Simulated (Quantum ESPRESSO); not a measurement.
## Magnetic state of CaFe2As2 from several starts

A self-consistent run ends on one state, which hangs on the start. Several orders of CaFe2As2 are started in Quantum ESPRESSO and their energies compared.

Calculated with Quantum ESPRESSO 7.5; PBEsol; plane waves with GBRV 1.5 PBEsol potentials, no spin-orbit coupling.

**What experiment says.**

“Low energy spin dynamics in the antiferromagnetic phase of CaFe2As2” (2009, arxiv:0902.4492) quotes from earlier work for CaFe2As2, orthorhombic, antiferromagnetic (earlier neutron work quoted by the paper): moment (ordered moment per Fe) about 0.8 μB [Literature neutron value, given elsewhere in the paper as roughly 0.8; measured on …].

### 1. The structure

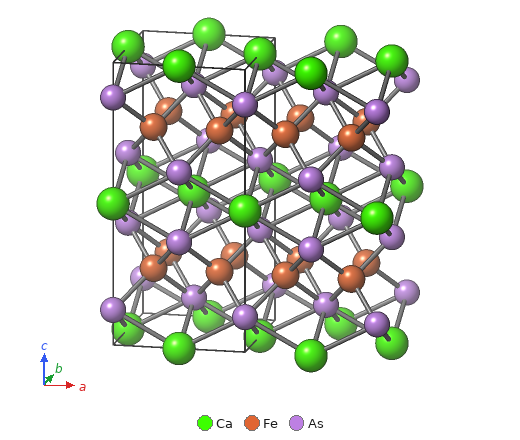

Start, viewed slightly off an axis; calcium green, iron orange, arsenic purple. 2×1×1 cells are drawn. This picture shows the conventional cell, with its axes. Some periodic images of atoms are drawn too.

The cell comes from Materials Project 2023-11-01, a database of computed structures, and need not be the stable phase.

### 2. Run 1, typed as ferro ++

The signs are those of the starting moments on the seeded atoms, the atoms that are given a moment.

The input, pw.in:

```
&CONTROL
  calculation = 'scf'
  prefix = 'pwscf'
  outdir = './tmp'
  pseudo_dir = './pseudo'
  disk_io = 'nowf'
/
&SYSTEM
  ibrav = 0
  celldm(1) = 8
  nat = 5
  ntyp = 3
  ecutwfc = 40
  ecutrho = 280
  nbnd = 38
  occupations = 'smearing'
  smearing = 'fd'
  degauss = 0.00734986
  nspin = 2
  starting_magnetization(1) = 0
  starting_magnetization(2) = 0.175
  starting_magnetization(3) = 0
/
&ELECTRONS
  conv_thr = 1d-08
  electron_maxstep = 150
  mixing_beta = 0.3
/
ATOMIC_SPECIES
Ca     40.0780 ca_pbesol_v1.uspp.F.UPF
Fe     55.8450 fe_pbesol_v1.5.uspp.F.UPF
As     74.9216 as_pbesol_v1.uspp.F.UPF
CELL_PARAMETERS alat
   0.0000000000000    0.6490273196269    1.3939550397328
   0.6481762581285    0.0000000000000    1.3939550397328
   0.6481762581285    0.6490273196269    0.0000000000000
ATOMIC_POSITIONS crystal
Ca      0.5000000000    0.5000000000    0.5000000000
Fe      0.2500000000    0.2500000000    0.2500000000
Fe      0.7500000000    0.7500000000    0.7500000000
As      0.8762355000    0.8762355000    0.1237645000
As      0.1237645000    0.1237645000    0.8762355000
K_POINTS automatic
10 10 10 0 0 0
```

Run with:

```bash
$ OMP_NUM_THREADS=1 mpirun -n 4 pw.x -nk 4 -in pw.in > pw.out
```

Log:

```text
Program PWSCF v.7.5 starts

     Message from routine setup:
     using ibrav=0 with symmetry is DISCOURAGED, use correct ibrav instead

     K-points division:     npool     =       4
     Subspace diagonalization in iterative solution of the eigenvalue problem:

     G-vector sticks info
     --------------------
     sticks:   dense  smooth     PW     G-vecs:    dense   smooth      PW
     Sum        1913    1093    347                47515    20557    3637

     Using Slab Decomposition

     bravais-lattice index     =            0
     lattice parameter (alat)  =       8.0000  a.u.
     unit-cell volume          =     600.4887 (a.u.)^3
     number of atoms/cell      =            5
     number of atomic types    =            3
     number of electrons       =        52.00
     number of Kohn-Sham states=           38
     kinetic-energy cutoff     =      40.0000  Ry
     charge density cutoff     =     280.0000  Ry
     scf convergence threshold =      1.0E-08
     mixing beta               =       0.3000
     number of iterations used =            8  plain     mixing
     Exchange-correlation= SLA  PW   PSX  PSC
                           (   1   4  10   8   0   0   0)

     celldm(1)=   8.000000  celldm(2)=   0.000000  celldm(3)=   0.000000
     celldm(4)=   0.000000  celldm(5)=   0.000000  celldm(6)=   0.000000

     crystal axes: (cart. coord. in units of alat)
               a(1) = (   0.000000   0.649027   1.393955 )
               a(2) = (   0.648176   0.000000   1.393955 )
               a(3) = (   0.648176   0.649027   0.000000 )

     reciprocal axes: (cart. coord. in units 2 pi/alat)
               b(1) = ( -0.771395  0.770384  0.358692 )
               b(2) = (  0.771395 -0.770384  0.358692 )
               b(3) = (  0.771395  0.770384 -0.358692 )

     PseudoPot. # 1 for Ca read from file:
     ca_pbesol_v1.uspp.F.UPF
     Pseudo is Ultrasoft + core correction, Zval = 10.0
     Generated by new atomic code, or converted to UPF format
     Using radial grid of  845 points,  6 beta functions with:
                l(1) =   0
                l(2) =   0
                l(3) =   1
                l(4) =   1
                l(5) =   2
                l(6) =   2
     Q(r) pseudized with  8 coefficients,  rinner =    1.500   1.500   1.500
                                                       1.500   1.500

     PseudoPot. # 2 for Fe read from file:
     fe_pbesol_v1.5.uspp.F.UPF
     Pseudo is Ultrasoft + core correction, Zval = 16.0
     Generated by new atomic code, or converted to UPF format
     Using radial grid of  861 points,  6 beta functions with:
                l(1) =   0
                l(2) =   0
                l(3) =   1
                l(4) =   1
                l(5) =   2
                l(6) =   2
     Q(r) pseudized with  8 coefficients,  rinner =    1.000   1.000   1.000
                                                       1.000   1.000

     PseudoPot. # 3 for As read from file:
     as_pbesol_v1.uspp.F.UPF
     Pseudo is Ultrasoft + core correction, Zval =  5.0
     Generated by new atomic code, or converted to UPF format
     Using radial grid of  875 points,  6 beta functions with:
                l(1) =   0
                l(2) =   0
                l(3) =   1
                l(4) =   1
                l(5) =   2
                l(6) =   2
     Q(r) pseudized with  8 coefficients,  rinner =    1.300   1.300   1.300
                                                       1.300   1.300

     atomic species   valence    mass     pseudopotential
     Ca               10.00    40.07800     Ca( 1.00)
     Fe               16.00    55.84500     Fe( 1.00)
     As                5.00    74.92160     As( 1.00)

     Starting magnetic structure
     atomic species   magnetization
     Ca              0.000
     Fe              0.175
     As              0.000

      8 Sym. Ops., with inversion, found

   Cartesian axes

     site n.     atom                  positions (alat units)
         1        Ca     tau(   1) = (   0.6481763   0.6490273   1.3939550  )
         2        Fe     tau(   2) = (   0.3240881   0.3245137   0.6969775  )
         3        Fe     tau(   3) = (   0.9722644   0.9735410   2.0909326  )
         4        As     tau(   4) = (   0.6481763   0.6490273   2.4428658  )
         5        As     tau(   5) = (   0.6481763   0.6490273   0.3450443  )

     number of k points=   171  Fermi-Dirac smearing, width (Ry)=  0.0073

     Number of k-points >= 100: set verbosity='high' to print them.

     Dense  grid:    47515 G-vectors     FFT dimensions: (  72,  72,  40)

     Smooth grid:    20557 G-vectors     FFT dimensions: (  50,  50,  30)

     Check: negative core charge=   -0.000018
     Generating pointlists ...
     new r_m :   0.3029 (alat units)  2.4232 (a.u.) for type    1
     new r_m :   0.2385 (alat units)  1.9077 (a.u.) for type    2
     new r_m :   0.2385 (alat units)  1.9077 (a.u.) for type    3

     Initial potential from superposition of free atoms

     starting charge      49.9944, renormalised to      52.0000
     Starting wfcs are   44 randomized atomic wfcs

     Self-consistent Calculation

     iteration #  1     ecut=    40.00 Ry     beta= 0.30
     Davidson diagonalization with overlap
     ethr =  1.00E-02,  avg # of iterations =  3.1

     total energy              =    -655.20884454 Ry
     estimated scf accuracy    <       1.22026328 Ry

     total magnetization       =     4.02 Bohr mag/cell
     absolute magnetization    =     4.31 Bohr mag/cell

     iteration #  2     ecut=    40.00 Ry     beta= 0.30
     Davidson diagonalization with overlap
     ethr =  2.35E-03,  avg # of iterations =  2.1

     total energy              =    -655.20783902 Ry
     estimated scf accuracy    <       0.94659938 Ry

     total magnetization       =     5.23 Bohr mag/cell
     absolute magnetization    =     5.47 Bohr mag/cell

     iteration #  3     ecut=    40.00 Ry     beta= 0.30
     Davidson diagonalization with overlap
     ethr =  1.82E-03,  avg # of iterations =  2.0

     total energy              =    -655.32637222 Ry
     estimated scf accuracy    <       0.51479053 Ry

     total magnetization       =     3.99 Bohr mag/cell
     absolute magnetization    =     4.34 Bohr mag/cell

     [... further iterations left out ...]

     iteration # 11     ecut=    40.00 Ry     beta= 0.30
     Davidson diagonalization with overlap
     ethr =  3.26E-08,  avg # of iterations =  2.1

     total energy              =    -655.37467988 Ry
     estimated scf accuracy    <       0.00000317 Ry

     total magnetization       =     4.97 Bohr mag/cell
     absolute magnetization    =     5.33 Bohr mag/cell

     iteration # 12     ecut=    40.00 Ry     beta= 0.30
     Davidson diagonalization with overlap
     ethr =  6.10E-09,  avg # of iterations =  4.1

     total energy              =    -655.37468156 Ry
     estimated scf accuracy    <       0.00000027 Ry

     total magnetization       =     4.98 Bohr mag/cell
     absolute magnetization    =     5.33 Bohr mag/cell

     iteration # 13     ecut=    40.00 Ry     beta= 0.30
     Davidson diagonalization with overlap
     ethr =  5.25E-10,  avg # of iterations =  4.5

     total energy              =    -655.37468180 Ry
     estimated scf accuracy    <       0.00000004 Ry

     total magnetization       =     4.98 Bohr mag/cell
     absolute magnetization    =     5.34 Bohr mag/cell

     iteration # 14     ecut=    40.00 Ry     beta= 0.30
     Davidson diagonalization with overlap
     ethr =  8.58E-11,  avg # of iterations =  2.6

     Magnetic moment per site  (integrated on atomic sphere of radius R)
     atom   1 (R=0.303)  charge=  8.4955  magn=  0.0384
     atom   2 (R=0.238)  charge= 14.2947  magn=  2.4156
     atom   3 (R=0.238)  charge= 14.2947  magn=  2.4156
     atom   4 (R=0.238)  charge=  2.7264  magn= -0.0214
     atom   5 (R=0.238)  charge=  2.7264  magn= -0.0214

     End of self-consistent calculation

     Number of k-points >= 100: set verbosity='high' to print the bands.

     the Fermi energy is    10.9388 ev

!    total energy              =    -655.37468183 Ry
     estimated scf accuracy    <          7.1E-09 Ry
     smearing contrib. (-TS)   =      -0.00962279 Ry
     internal energy E=F+TS    =    -655.36505904 Ry

     The total energy is F=E-TS. E is the sum of the following terms:
     one-electron contribution =    -439.66889703 Ry
     hartree contribution      =     239.58344381 Ry
     xc contribution           =    -132.38075410 Ry
     ewald contribution        =    -322.89885172 Ry

     total magnetization       =     4.98 Bohr mag/cell
     absolute magnetization    =     5.34 Bohr mag/cell

     convergence has been achieved in  14 iterations

=------------------------------------------------------------------------------=
   JOB DONE.
=------------------------------------------------------------------------------=
```

Elapsed: 4.6 min, on 4 MPI ranks of Intel Xeon at 2.70GHz, shared host; peak memory 1.1 GiB.

Spin moment in the atom's sphere by atom:

```csv
atom,spin moment in the atom's sphere (μB)
Ca1,0.04
Fe2,2.42
Fe3,2.42
As4,-0.02
As5,-0.02
```

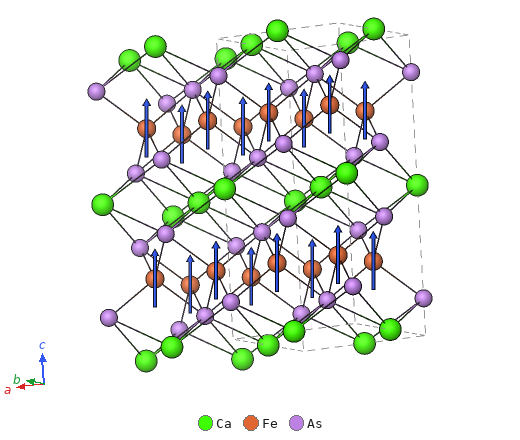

Spin moment in the atom's sphere as arrows, the longest 2.42 μB. Up and down stand for the sign. Arrows give size and sign along the axis of quantisation, drawn up and down the page. 2×1×1 conventional cells are drawn. Some periodic images of atoms are drawn too.

Read from the output:

```
smearing term TS       : 0.1309 eV
magnetization          : 4.98 μB
absolute magnetization : 5.338 μB
final state            : ferromagnetic
```

### 3. Run 2, typed as antiferro +−

pw.in, as its differences from that of step 2:

```diff
@@ -11,6 +11,6 @@
   nat = 5
-  ntyp = 3
+  ntyp = 4
   ecutwfc = 40
   ecutrho = 280
-  nbnd = 38
+  nbnd = 36
   occupations = 'smearing'
@@ -21,3 +21,4 @@
   starting_magnetization(2) = 0.175
-  starting_magnetization(3) = 0
+  starting_magnetization(3) = -0.175
+  starting_magnetization(4) = 0
 /
@@ -30,3 +31,4 @@
 Ca     40.0780 ca_pbesol_v1.uspp.F.UPF
-Fe     55.8450 fe_pbesol_v1.5.uspp.F.UPF
+Fe1    55.8450 fe_pbesol_v1.5.uspp.F.UPF
+Fe2    55.8450 fe_pbesol_v1.5.uspp.F.UPF
 As     74.9216 as_pbesol_v1.uspp.F.UPF
@@ -38,4 +40,4 @@
 Ca      0.5000000000    0.5000000000    0.5000000000
-Fe      0.2500000000    0.2500000000    0.2500000000
-Fe      0.7500000000    0.7500000000    0.7500000000
+Fe1     0.2500000000    0.2500000000    0.2500000000
+Fe2     0.7500000000    0.7500000000    0.7500000000
 As      0.8762355000    0.8762355000    0.1237645000
```

Log:

```text
[banner, memory and clock lines left out]
Program PWSCF v.7.5 starts

     Message from routine setup:
     using ibrav=0 with symmetry is DISCOURAGED, use correct ibrav instead

     bravais-lattice index     =            0
     lattice parameter (alat)  =       8.0000  a.u.
     unit-cell volume          =     600.4887 (a.u.)^3
     number of atoms/cell      =            5
     number of atomic types    =            4
     number of electrons       =        52.00
     number of Kohn-Sham states=           36
     kinetic-energy cutoff     =      40.0000  Ry
     charge density cutoff     =     280.0000  Ry
     scf convergence threshold =      1.0E-08
     mixing beta               =       0.3000
     number of iterations used =            8  plain     mixing
     Exchange-correlation= SLA  PW   PSX  PSC
                           (   1   4  10   8   0   0   0)

     celldm(1)=   8.000000  celldm(2)=   0.000000  celldm(3)=   0.000000
     celldm(4)=   0.000000  celldm(5)=   0.000000  celldm(6)=   0.000000

     crystal axes: (cart. coord. in units of alat)
               a(1) = (   0.000000   0.649027   1.393955 )
               a(2) = (   0.648176   0.000000   1.393955 )
               a(3) = (   0.648176   0.649027   0.000000 )

     reciprocal axes: (cart. coord. in units 2 pi/alat)
               b(1) = ( -0.771395  0.770384  0.358692 )
               b(2) = (  0.771395 -0.770384  0.358692 )
               b(3) = (  0.771395  0.770384 -0.358692 )

     PseudoPot. # 1 for Ca read from file:
     ca_pbesol_v1.uspp.F.UPF
     Pseudo is Ultrasoft + core correction, Zval = 10.0

     PseudoPot. # 2 for Fe read from file:
     fe_pbesol_v1.5.uspp.F.UPF
     Pseudo is Ultrasoft + core correction, Zval = 16.0

     PseudoPot. # 3 for Fe read from file:
     fe_pbesol_v1.5.uspp.F.UPF
     Pseudo is Ultrasoft + core correction, Zval = 16.0

     PseudoPot. # 4 for As read from file:
     as_pbesol_v1.uspp.F.UPF
     Pseudo is Ultrasoft + core correction, Zval =  5.0

     atomic species   valence    mass     pseudopotential
     Ca               10.00    40.07800     Ca( 1.00)
     Fe1              16.00    55.84500     Fe( 1.00)
     Fe2              16.00    55.84500     Fe( 1.00)
     As                5.00    74.92160     As( 1.00)

     Starting magnetic structure
     atomic species   magnetization
     Ca              0.000
     Fe1             0.175
     Fe2            -0.175
     As              0.000

      4 Sym. Ops. (no inversion) found

   Cartesian axes

     site n.     atom                  positions (alat units)
         1        Ca     tau(   1) = (   0.6481763   0.6490273   1.3939550  )
         2        Fe1    tau(   2) = (   0.3240881   0.3245137   0.6969775  )
         3        Fe2    tau(   3) = (   0.9722644   0.9735410   2.0909326  )
         4        As     tau(   4) = (   0.6481763   0.6490273   2.4428658  )
         5        As     tau(   5) = (   0.6481763   0.6490273   0.3450443  )

     number of k points=   171  Fermi-Dirac smearing, width (Ry)=  0.0073

     Number of k-points >= 100: set verbosity='high' to print them.

     Dense  grid:    47515 G-vectors     FFT dimensions: (  72,  72,  40)

     Smooth grid:    20557 G-vectors     FFT dimensions: (  50,  50,  30)

     Check: negative core charge=   -0.000018
     Generating pointlists ...
     new r_m :   0.3029 (alat units)  2.4232 (a.u.) for type    1
     new r_m :   0.2385 (alat units)  1.9077 (a.u.) for type    2
     new r_m :   0.2385 (alat units)  1.9077 (a.u.) for type    3
     new r_m :   0.2385 (alat units)  1.9077 (a.u.) for type    4

     Initial potential from superposition of free atoms

     starting charge      49.9944, renormalised to      52.0000
     Starting wfcs are   44 randomized atomic wfcs

     Self-consistent Calculation

     iteration #  1     ecut=    40.00 Ry     beta= 0.30
     Davidson diagonalization with overlap
     ethr =  1.00E-02,  avg # of iterations =  2.8

     total energy              =    -655.19988211 Ry
     estimated scf accuracy    <       1.28798514 Ry

     total magnetization       =    -0.00 Bohr mag/cell
     absolute magnetization    =     4.16 Bohr mag/cell

     iteration #  2     ecut=    40.00 Ry     beta= 0.30
     Davidson diagonalization with overlap
     ethr =  2.48E-03,  avg # of iterations =  2.1

     total energy              =    -655.17159473 Ry
     estimated scf accuracy    <       1.20082931 Ry

     total magnetization       =    -0.00 Bohr mag/cell
     absolute magnetization    =     5.30 Bohr mag/cell

     [... further iterations left out ...]

     iteration # 14     ecut=    40.00 Ry     beta= 0.30
     Davidson diagonalization with overlap
     ethr =  1.45E-10,  avg # of iterations =  5.0

     total energy              =    -655.36943992 Ry
     estimated scf accuracy    <       0.00000002 Ry

     total magnetization       =     0.00 Bohr mag/cell
     absolute magnetization    =     4.60 Bohr mag/cell

     iteration # 15     ecut=    40.00 Ry     beta= 0.30
     Davidson diagonalization with overlap
     ethr =  3.50E-11,  avg # of iterations =  2.1

     Magnetic moment per site  (integrated on atomic sphere of radius R)
     atom   1 (R=0.303)  charge=  8.4836  magn=  0.0000
     atom   2 (R=0.238)  charge= 14.3113  magn=  2.0819
     atom   3 (R=0.238)  charge= 14.3114  magn= -2.0817
     atom   4 (R=0.238)  charge=  2.7275  magn= -0.0000
     atom   5 (R=0.238)  charge=  2.7275  magn=  0.0000

     End of self-consistent calculation

     Number of k-points >= 100: set verbosity='high' to print the bands.

     the Fermi energy is    11.0321 ev

!    total energy              =    -655.36943994 Ry
     estimated scf accuracy    <          7.0E-09 Ry
     smearing contrib. (-TS)   =      -0.01439199 Ry
     internal energy E=F+TS    =    -655.35504795 Ry

     The total energy is F=E-TS. E is the sum of the following terms:
     one-electron contribution =    -440.05730072 Ry
     hartree contribution      =     239.91995537 Ry
     xc contribution           =    -132.31885088 Ry
     ewald contribution        =    -322.89885172 Ry

     total magnetization       =     0.00 Bohr mag/cell
     absolute magnetization    =     4.60 Bohr mag/cell

     convergence has been achieved in  15 iterations
```

The job ended after 5 min (4 MPI ranks; peak memory 1.1 GiB; 20 min of CPU time).

Spin moment in the atom's sphere by atom:

| atom | spin moment in the atom's sphere (μB) |
| --- | --- |
| Ca1 | 0.00 |
| Fe2 | 2.08 |
| Fe3 | -2.08 |
| As4 | 0.00 |
| As5 | 0.00 |

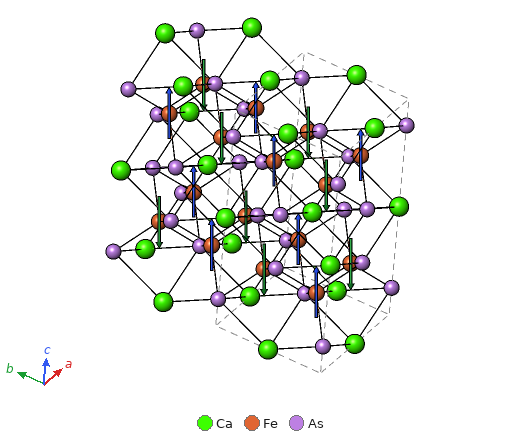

Spin moment in the atom's sphere as arrows, the longest 2.08 μB. Up and down stand for the sign. Arrows give size and sign along the axis of quantisation, drawn up and down the page. The two directions have two colours. 1×2×1 conventional cells are drawn. Some periodic images of atoms are drawn too.

Read from the output:

```
smearing term TS       : 0.1958 eV
magnetization          : 0 μB
absolute magnetization : 4.604 μB
final state            : antiferromagnetic
```

(Continued in part 2 of 2.)

[Logs and program files are shortened in this print: banners, set-up blocks, solver, clock and traceback lines can be left out without a mark of their own.]

[Logs are printed without paths, hosts, clocks, repeated set-up lines and the standing remarks that a program may print on its own settings, such as how far it seeks lower states.]

[Hosts, paths, dates, database ids (printed as entryN), source tags and the programs' standing remarks are cut or masked in the printed files.]

[Where a cell is said to come from a database of computed structures, the database is the Materials Project.]
